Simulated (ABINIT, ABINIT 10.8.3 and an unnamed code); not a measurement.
**BeTe (F-43m): Bethe-Salpeter spectra with ABINIT**

Aim: the absorption spectrum of BeTe (F-43m) with electron-hole interaction, and what each part of the kernel does.

Method: PBE and many-body steps on it, plane waves, in ABINIT 10.8.3 and the unnamed code.

### Step 1. Starting point

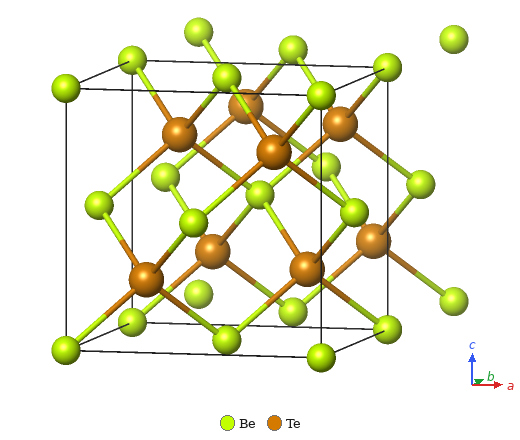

The starting structure, seen slightly off an axis (beryllium green, tellurium orange). 1×2×1 cells are drawn. This picture shows the conventional cell, with its axes. Bonds to atoms that aren't drawn are left out. Some periodic images of atoms are drawn too.

The cell and positions are those that the Materials Project relaxed with its own functionals (PBE, PBE+U or r2SCAN), kept fixed. Spin-orbit coupling is left out unless a step names it.

### Step 2. Empty states on the mesh, 6×6×6 mesh, 106 bands

This step: ABINIT 10.8.3; DFT, PBE, plane waves, norm-conserving pseudopotentials.

The sums over transitions need many empty states on a uniform mesh; this step solves for them.

run.abi reads:

```
acell 3*1.0 Angstrom
rprim 
  -0.000000000000 2.831458787600 2.831458787600
  2.831458787600 0.000000000000 2.831458787600
  2.831458787600 2.831458787600 0.000000000000
ntypat 2
znucl 4 52
natom 2
typat 1 2
xred 
  0.000000000000 0.000000000000 0.000000000000
  0.750000000000 0.750000000000 0.750000000000
pp_dirpath "pseudos"
pseudos "Be.upf, Te.upf"
ecut 38
ngkpt 6 6 6
nshiftk 1
shiftk 0 0 0
kptopt 1
chksymbreak 0
irdden 1
istwfk *1
nband 106
prtvol 0
optdriver 6
gwr_task "HDIAGO"
paral_kgb 0
occopt 1
indata_prefix "in"
outdata_prefix "out"
tmpdata_prefix "tmp"
```

On the command line:

```bash
$ OMP_NUM_THREADS=1 mpirun -n 8 abinit run.abi > log
```

Log:

```text
.Version 10.8.3 of ABINIT. v10.8.2 released Aug 2026.

 Symmetries : space group F-4 3 m (#216); Bravais cF (face-center cubic)
[... echo of the input left out ...]
== DATASET  1 ==================================================================
-   mpi_nproc: 8, omp_nthreads: 1 (-1 if OMP is not activated)

--- !DatasetInfo
iteration_state: {dtset: 1, }
dimensions: {natom: 2, nkpt: 16, mband: 106, nsppol: 1, nspinor: 1, nspden: 1, mpw: 3479, }
cutoff_energies: {ecut:  38.0, pawecutdg:  -1.0, }
[...]
Indirect band gap semiconductor
 Fundamental gap:     2.028 (eV)
   VBM:     3.976 (eV) at k: [ 0.0000E+00,  0.0000E+00,  0.0000E+00]
   CBM:     6.004 (eV) at k: [ 5.0000E-01,  5.0000E-01,  0.0000E+00]
 Direct gap:         3.658 (eV) at k: [ 0.0000E+00,  0.0000E+00,  0.0000E+00]

== END DATASET(S) ==============================================================
================================================================================

 -outvars: echo values of variables after computation  --------
           etotal      0.0000000000E+00
            nband         106
             nkpt          16
          spgroup         216
 [... the other variables as echoed above ...]

 Calculation completed.
```

It took 58 s on 8 MPI ranks of Arm Neoverse V2, shared host; peak memory 5.5 GiB; 7.7 min of CPU time.

Numbers from this step:

```yaml
gap: 2.028 eV
k_of_the_valence_top: 0, 0, 0
k_of_the_conduction_bottom: 0.5, 0.5, 0
least_direct_gap: 3.658 eV
k_points_computed: 16
lowest_point_of_the_top_converged_band_above_the_valence_top: 79.4656 eV
```

On this mesh the gap is 2.028 eV.

The density comes from a self-consistent run that is not shown.

### Step 3. Screening, 6×6×6 mesh, 98 bands, screening to 149.7 eV

The RPA dielectric matrix is built and inverted for each q.

This step: RPA screening on PBE, plane waves, norm-conserving pseudopotentials.

Changes to run.abi since step 2:

```diff
@@ -20,10 +20,11 @@
 chksymbreak 0
-irdden 1
 istwfk *1
-nband 106
-prtvol 0
-optdriver 6
-gwr_task "HDIAGO"
-paral_kgb 0
 occopt 1
+irdwfk 1
+optdriver 3
+nband 98
+ecuteps 5.5
+inclvkb 2
+awtr 1
+symchi 1
 indata_prefix "in"
```

Log:

```text
.Version 10.8.3 of ABINIT. v10.8.2 released Aug 2026.

 Symmetries : space group F-4 3 m (#216); Bravais cF (face-center cubic)
[... echo of the input left out ...]
== DATASET  1 ==================================================================
-   mpi_nproc: 8, omp_nthreads: 1 (-1 if OMP is not activated)

--- !DatasetInfo
iteration_state: {dtset: 1, }
dimensions: {natom: 2, nkpt: 16, mband: 98, nsppol: 1, nspinor: 1, nspden: 1, mpw: 3479, }
cutoff_energies: {ecut:  38.0, pawecutdg:  -1.0, }
[...]
--------------------------------------------------------------------------------
[... chi0 elements left out ...]
 For q-point:  0.000010 0.000020 0.000030
  dielectric constant =   7.2926
  dielectric constant without local fields =   8.3959

  Average fulfillment of the sum rule on Im[epsilon] for q-point    1 :     79.67  [%]
[... wings left out ...]
  q-point number  2        q = ( 0.166667, 0.000000, 0.000000) [r.l.u.]
--------------------------------------------------------------------------------
[... chi0 elements left out ...]
  Average fulfillment of the sum rule on Im[epsilon] for q-point    2 :    105.34  [%]

 [... 14 further q-points ...]
```

Run time: 62 s. Hardware: 8 MPI ranks; peak memory 2.1 GiB; 8.2 min of CPU time.

This step gave:

```
ε∞ with local fields, on this mesh, along the program's q direction : 7.293
the same without local fields                                       : 8.396
plasma frequency                                                    : 24.65 eV
plane waves in the screening matrix                                 : 169
```

Local fields lower ε∞ by 13 %.

### Step 4. Self-energy, 6×6×6 mesh, 98 bands, screening to 149.7 eV

The self-energy is evaluated for the states that the input lists, and the levels follow from it, in one-shot runs by the linearised quasiparticle equation.

This step: G0W0 on PBE, plane waves, norm-conserving pseudopotentials.

Changes to run.abi since step 3:

```diff
@@ -23,8 +23,17 @@
 irdwfk 1
-optdriver 3
+optdriver 4
 nband 98
+gwcalctyp 0
+ecutsigx 38
+symsigma 1
+nkptgw 2
+kptgw 
+  0.0000000000 0.0000000000 0.0000000000
+  0.5000000000 0.5000000000 0.0000000000
+bdgw 
+  8 13
+  9 12
 ecuteps 5.5
-inclvkb 2
-awtr 1
-symchi 1
+irdscr 1
+ppmodel 1
 indata_prefix "in"
```

Log:

```text
.Version 10.8.3 of ABINIT. v10.8.2 released Aug 2026.

 Symmetries : space group F-4 3 m (#216); Bravais cF (face-center cubic)
[... echo of the input left out ...]
== DATASET  1 ==================================================================
-   mpi_nproc: 8, omp_nthreads: 1 (-1 if OMP is not activated)

--- !DatasetInfo
iteration_state: {dtset: 1, }
dimensions: {natom: 2, nkpt: 16, mband: 98, nsppol: 1, nspinor: 1, nspden: 1, mpw: 3479, }
cutoff_energies: {ecut:  38.0, pawecutdg:  -1.0, }
[...]
Band     E0 <VxcDFT>   SigX SigC(E0)      Z dSigC/dE  Sig(E)    E-E0       E
[...]
11   6.004  -8.757  -4.901  -3.676   0.814  -0.228  -8.610   0.147   6.150
       12   6.690  -9.557  -5.481  -3.719   0.809  -0.237  -9.268   0.289   6.979

== END DATASET(S) ==============================================================
================================================================================

 -outvars: echo values of variables after computation  --------
           etotal      0.0000000000E+00
            nband          98
             nkpt          16
          spgroup         216
 [... the other variables as echoed above ...]

 Calculation completed.
```

Wall time 6.3 s (8 MPI ranks); peak memory 1.7 GiB; 50 s of CPU time.

This step gave:

| Item | Value |
| --- | --- |
| G0W0 gap on the points computed | 3.362 eV |
| starting gap on the mesh | 2.028 eV |
| k of the valence top | 0, 0, 0 |
| k of the conduction bottom | 0.5, 0.5, 0 |
| least direct G0W0 gap on the computed points | 5.273 eV |

The gap on the mesh goes from 2.03 eV to 3.36 eV, a correction of +1.33 eV.

The gap opens by 1.334 eV; the next steps shift the empty bands rigidly by 1.334 eV. The least direct G0W0 gap is 5.273 eV, so this shift leaves the direct transitions −0.28 eV off.

### Step 5. Beyond Tamm-Dancoff

Optical absorption needs the electron-hole interaction, solved here in a basis of vertical transitions on the mesh.

This step: Bethe-Salpeter equation on PBE with a scissors shift, plane waves, norm-conserving pseudopotentials.

Changes to run.abi since step 4:

```diff
@@ -23,17 +23,17 @@
 irdwfk 1
-optdriver 4
-nband 98
-gwcalctyp 0
-ecutsigx 38
-symsigma 1
-nkptgw 2
-kptgw 
-  0.0000000000 0.0000000000 0.0000000000
-  0.5000000000 0.5000000000 0.0000000000
-bdgw 
-  8 13
-  9 12
-ecuteps 5.5
+optdriver 99
+bs_calctype 1
+mbpt_sciss 1.334 eV
+bs_loband 9
+nband 12
+bs_exchange_term 1
+bs_coulomb_term 11
+bs_coupling 1
+bs_algorithm 1
+bs_freq_mesh 0 9 0.05 eV
+zcut 0.15 eV
+ecuteps 4
+ecutwfn 19
+inclvkb 2
 irdscr 1
-ppmodel 1
 indata_prefix "in"
```

Log:

```text
.Version 10.8.3 of ABINIT. v10.8.2 released Aug 2026.

 Symmetries : space group F-4 3 m (#216); Bravais cF (face-center cubic)
[... echo of the input left out ...]
== DATASET  1 ==================================================================
-   mpi_nproc: 8, omp_nthreads: 1 (-1 if OMP is not activated)

--- !DatasetInfo
iteration_state: {dtset: 1, }
dimensions: {natom: 2, nkpt: 16, mband: 12, nsppol: 1, nspinor: 1, nspden: 1, mpw: 1243, }
cutoff_energies: {ecut:  19.0, pawecutdg:  -1.0, }
electrons: {nelect:   2.00000000E+01, charge:   0.00000000E+00, occopt:   1.00000000E+00, tsmear:   1.00000000E-02, }

 Exciton: Calculation of dielectric properties by solving the Bethe-Salpeter equation
 in frequency domain and reciprocal space on a transitions basis set.
 Based on a program developed by L. Reining, V. Olevano, F. Sottile,
 S. Albrecht, and G. Onida. Incorporated in ABINIT by M. Giantomassi.

.Using double precision arithmetic ; gwpc =  8

[... cell and pseudopotentials left out ...]
--------------------------------------------------------------------------------

 ==== K-mesh for the wavefunctions ====
 Number of points in the irreducible wedge :    16
[... list of points left out ...]
 Together with 24 symmetry operations and time-reversal symmetry
 yields   216 points in the full Brillouin Zone.

 ==== Q-mesh for the screening function ====
 Number of points in the irreducible wedge :    16
[... list of points left out ...]
 Together with 24 symmetry operations and time-reversal symmetry
 yields   216 points in the full Brillouin Zone.

 vcoul_init : cutoff-mode = AUXILIARY_FUNCTION
 q-points for optical limit:   1
     1)      0.000010    0.000020    0.000030
 setmesh: FFT mesh size selected  =    24x   24x   24
          total number of points  =        13824

 ==== Fundamental parameters for the solution of the Bethe-Salpeter equation: ====
 Algorithm: Direct diagonalization.
 Dimension of the v, W matrices,  npweps  = 113
 Cutoff for the wavefunctions,    npwwfn  = 1243
 Number of k-points in the IBZ,   nkibz   = 16
 Highest empty band included,     nband   = 12
 === Spin UP ===
 Number of resonant transitions          864
 Lowest occupied state                   9
 Highest occupied state                  10
 Lowest unoccupied state                 11
 Highest unoccupied state                12
 Minimum frequency [eV]           Emin    =   0.00
 Maximum frequency [eV]           Emax    =   9.00
 Frequency step [eV]              dE      =   0.05
 Lorentzian broadening [eV]       eta     =   0.15
 RPA L0 with KS energies and KS wavefunctions
 Scissors operator energy [eV] =          1.33
 Local fields effects (v term) included
 Excitonic effects (W term) included
 Full W_GG' included
 W is read from an external SCR file
 Resonant + Coupling calculation

 Calculating epsilon_Macro(q-->0,w), along the following directions:
 q = (  0.983328  0.000000  0.000000) [r.l.u.]
 q = (  0.000000  0.983328  0.000000) [r.l.u.]
 q = (  0.000000  0.000000  0.983328) [r.l.u.]
 q = (  0.000000  0.851587  0.851587) [r.l.u.]
 q = (  0.851587  0.000000  0.851587) [r.l.u.]
 q = (  0.851587  0.851587  0.000000) [r.l.u.]
 Number of electrons calculated from density =   19.9390; Expected =   20.0000
 average of density, n =  0.065080
 r_s =    1.5423
 omega_plasma =   24.6081 [eV]

. Writing resonant excitonic Hamiltonian on file out_BSR; file size=   0.01 [Gb].
. Writing coupling excitonic Hamiltonian on file out_BSC; file size=   0.01 [Gb].
. Direct diagonalization of the full excitonic Hamiltonian, Matrix size= 1728
. Using LAPACK sequential version to solve FHv = ev with H positive definite.
 First excitonic eigenvalue:    4.72 [eV].
 Last  excitonic eigenvalue:   11.79 [eV].

 GW  direct gap       4.99  0.00 [eV]
 EXC direct gap       4.72  0.00 [eV]
 EXC binding energy   0.27  0.00 [eV]

 Excitonic eigenvalues up to the GW energy gap [eV]
865 (  4.72  0.00)
866 (  4.72  0.00)
867 (  4.72  0.00)
868 (  4.73  0.00)
869 (  4.85  0.00)
870 (  4.86  0.00)
[...]
882 (  4.91  0.00)
883 (  4.91  0.00)
884 (  4.91  0.00)

 Macroscopic dielectric function:
 omega [eV] <KS_RPA_nlf>  <GW_RPA_nlf>  <BSE>
   0.0000   6.8807   0.0000   5.6180   0.0000   5.9091  -0.0000
   0.0500   6.8814   0.0039   5.6183   0.0018   5.9095   0.0023
   0.1000   6.8833   0.0077   5.6192   0.0036   5.9107   0.0047
   0.1500   6.8865   0.0116   5.6207   0.0054   5.9127   0.0071
   0.2000   6.8910   0.0155   5.6229   0.0073   5.9154   0.0094
   0.2500   6.8968   0.0194   5.6256   0.0091   5.9189   0.0118
   0.3000   6.9039   0.0234   5.6289   0.0109   5.9232   0.0142
   0.3500   6.9123   0.0274   5.6328   0.0128   5.9283   0.0166
   0.4000   6.9221   0.0314   5.6374   0.0146   5.9343   0.0190
   0.4500   6.9332   0.0355   5.6426   0.0165   5.9410   0.0214

 Writing KS-RPA macroscopic dielectric function without local fields to file: out_RPA_NLF_MDF
 Writing GW-RPA macroscopic dielectric function without local fields to file: out_GW_NLF_MDF
 Writing EXC Macroscopic dielectric function to file: out_EXC_MDF

== END DATASET(S) ==============================================================
================================================================================

 -outvars: echo values of variables after computation  --------
           etotal      0.0000000000E+00
            nband          12
             nkpt          16
          spgroup         216
 [... the other variables as echoed above ...]

 Calculation completed.
```

The job ended after 44 s (8 MPI ranks; peak memory 0.74 GiB; 5.8 min of CPU time).

Numbers from this step:

| Property | Result |
| --- | --- |
| direct gap of the transition levels | 4.992 eV |
| transitions in the window | 864 |
| lowest state | 4.72 eV |
| binding of the lowest state below the direct gap | 0.2720 eV |
| Coulomb term of one mesh cell | 0.2620 eV |

The binding is 1.0 times the screened Coulomb term of one mesh cell (0.26 eV), so it is not shown settled.

The lowest state lies at 4.720 eV, 0.272 eV under the direct gap.

The ε₂ has structure finer than the step of the table below, so its rows give means over 0.5 eV, whole bins alone (the curve runs from 0 to 9 eV). Peaks (eV: height): BSE 4.85: 21.1, 5.90: 25.8, 8.10: 5.99; no electron-hole interaction 5.40: 15.0, 6.25: 36.6; Kohn-Sham, no shift 4.05: 14.9, 4.90: 36.5.

Mean over the three Cartesian directions of q; broadening 0.15 eV; transition window only. Limits: finite bands, cutoff and mesh; exchange with frozen shells missing; no spin-orbit coupling; exciton not shown settled in the k mesh. The ε₂ by photon energy; means over each step:

```
photon energy (eV)     BSE  no electron-hole interaction  Kohn-Sham, no shift
               0.5  0.0240                        0.0184               0.0398
               1.0  0.0507                        0.0385               0.0859
               1.5  0.0834                        0.0622                0.147
               2.0   0.128                        0.0925                0.243
               2.5   0.194                         0.135                0.419
               3.0   0.307                         0.199                0.865
               3.5   0.535                         0.308                 3.54
               4.0    1.18                         0.534                 12.3
               4.5    5.82                          1.23                 16.4
               5.0    18.5                          6.47                 25.9
               5.5    17.6                          12.6                 7.38
               6.0    19.0                          23.3                 4.72
               6.5    5.38                          18.0                 4.39
               7.0    3.72                          6.67                 6.33
               7.5    3.00                          4.07                 4.01
               8.0    4.94                          4.97                 2.06
               8.5    3.73                          6.06                0.511
```

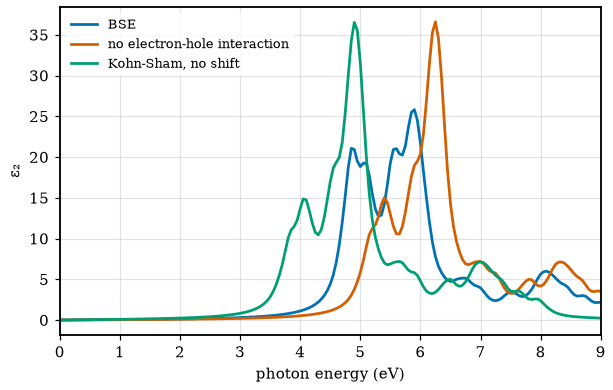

ε₂, plotted against photon energy.

### Step 6. RPA with local fields (no direct term)

Changes to run.abi since step 5:

```diff
@@ -26,9 +26,9 @@
 mbpt_sciss 1.334 eV
-bs_loband 9
-nband 12
+bs_loband 8
+nband 13
 bs_exchange_term 1
-bs_coulomb_term 11
-bs_coupling 1
-bs_algorithm 1
-bs_freq_mesh 0 9 0.05 eV
+bs_coulomb_term 0
+bs_coupling 0
+bs_algorithm 2
+bs_freq_mesh 0 11 0.1 eV
 zcut 0.15 eV
@@ -38,2 +38,4 @@
 irdscr 1
+bs_haydock_niter 300
+bs_haydock_tol -0.02 0
 indata_prefix "in"
```

Log:

```text
.Version 10.8.3 of ABINIT. v10.8.2 released Aug 2026.

 Symmetries : space group F-4 3 m (#216); Bravais cF (face-center cubic)
[... echo of the input left out ...]
== DATASET  1 ==================================================================
-   mpi_nproc: 8, omp_nthreads: 1 (-1 if OMP is not activated)

--- !DatasetInfo
iteration_state: {dtset: 1, }
dimensions: {natom: 2, nkpt: 16, mband: 13, nsppol: 1, nspinor: 1, nspden: 1, mpw: 1243, }
cutoff_energies: {ecut:  19.0, pawecutdg:  -1.0, }
electrons: {nelect:   2.00000000E+01, charge:   0.00000000E+00, occopt:   1.00000000E+00, tsmear:   1.00000000E-02, }

 Exciton: Calculation of dielectric properties by solving the Bethe-Salpeter equation
 in frequency domain and reciprocal space on a transitions basis set.
 Based on a program developed by L. Reining, V. Olevano, F. Sottile,
 S. Albrecht, and G. Onida. Incorporated in ABINIT by M. Giantomassi.

.Using double precision arithmetic ; gwpc =  8

[... cell and pseudopotentials left out ...]
--------------------------------------------------------------------------------

 ==== K-mesh for the wavefunctions ====
 Number of points in the irreducible wedge :    16
[... list of points left out ...]
 Together with 24 symmetry operations and time-reversal symmetry
 yields   216 points in the full Brillouin Zone.

 ==== Q-mesh for the screening function ====
 Number of points in the irreducible wedge :    16
[... list of points left out ...]
 Together with 24 symmetry operations and time-reversal symmetry
 yields   216 points in the full Brillouin Zone.

 vcoul_init : cutoff-mode = AUXILIARY_FUNCTION
 q-points for optical limit:   1
     1)      0.000010    0.000020    0.000030
 setmesh: FFT mesh size selected  =    24x   24x   24
[...]
q = (  0.983328  0.000000  0.000000) [r.l.u.]
 q = (  0.000000  0.983328  0.000000) [r.l.u.]
 q = (  0.000000  0.000000  0.983328) [r.l.u.]
 q = (  0.000000  0.851587  0.851587) [r.l.u.]
 q = (  0.851587  0.000000  0.851587) [r.l.u.]
 q = (  0.851587  0.851587  0.000000) [r.l.u.]
 Number of electrons calculated from density =   19.9390; Expected =   20.0000
 average of density, n =  0.065080
 r_s =    1.5423
 omega_plasma =   24.6081 [eV]

. Writing resonant excitonic Hamiltonian on file out_BSR; file size=   0.03 [Gb].
 Writing KS-RPA macroscopic dielectric function without local fields to file: out_RPA_NLF_MDF
 Writing GW-RPA macroscopic dielectric function without local fields to file: out_GW_NLF_MDF
 WARNING: Haydock algorithm did not converge within  -2.00E-02 after 300 iterations.
 WARNING: Haydock algorithm did not converge within  -2.00E-02 after 300 iterations.
 WARNING: Haydock algorithm did not converge within  -2.00E-02 after 300 iterations.
 WARNING: Haydock algorithm did not converge within  -2.00E-02 after 300 iterations.
 WARNING: Haydock algorithm did not converge within  -2.00E-02 after 300 iterations.
 WARNING: Haydock algorithm did not converge within  -2.00E-02 after 300 iterations.
 Writing EXC Macroscopic dielectric function to file: out_EXC_MDF

 Macroscopic dielectric function:
 omega [eV] <KS_RPA_nlf>  <GW_RPA_nlf>  <BSE>
   0.0000   7.7854   0.0000   6.3566   0.0000   3.8550   0.0000
   0.1000   7.7882   0.0086   6.3579   0.0041   3.8554   0.0117
   0.2000   7.7968   0.0172   6.3620   0.0081   3.8565   0.0235
[...]
0.8000   7.9735   0.0731   6.4445   0.0336   3.8802   0.0949
   0.9000   8.0255   0.0837   6.4684   0.0382   3.8870   0.1070

== END DATASET(S) ==============================================================
================================================================================

 -outvars: echo values of variables after computation  --------
           etotal      0.0000000000E+00
            nband          13
             nkpt          16
          spgroup         216
 [... the other variables as echoed above ...]

 Calculation completed.
```

Wall time 3.3 s (8 MPI ranks); peak memory 0.67 GiB.

Numbers from this step:

- direct gap of the transition levels: 4.992 eV
- transitions in the window: 1944

[end of part 1 of 3]

[Paths, hosts, dates, memory and timing lines, banners, echoed tables and standing remarks are left out of the program output.]

[Logs are printed without paths, hosts, clocks, repeated set-up lines and the standing remarks that a program may print on its own settings, such as how far it seeks lower states.]

[Runs of the session that timed out or met a known fault of the program may be left out.]

[Hosts, paths, dates, database ids (printed as entryN), source tags and the programs' standing remarks are cut or masked in the printed files.]

[G0W0 gaps are taken among the corrected bands and points alone; a level outside them can change the order at an edge.]

[Where the unnamed code stands beside ABINIT at settings called matched, ABINIT's density can come from a denser mesh and the files from another edition; pairs whose starting gaps differed by over 0.03 eV were left out, so agreement reads better than it is.]
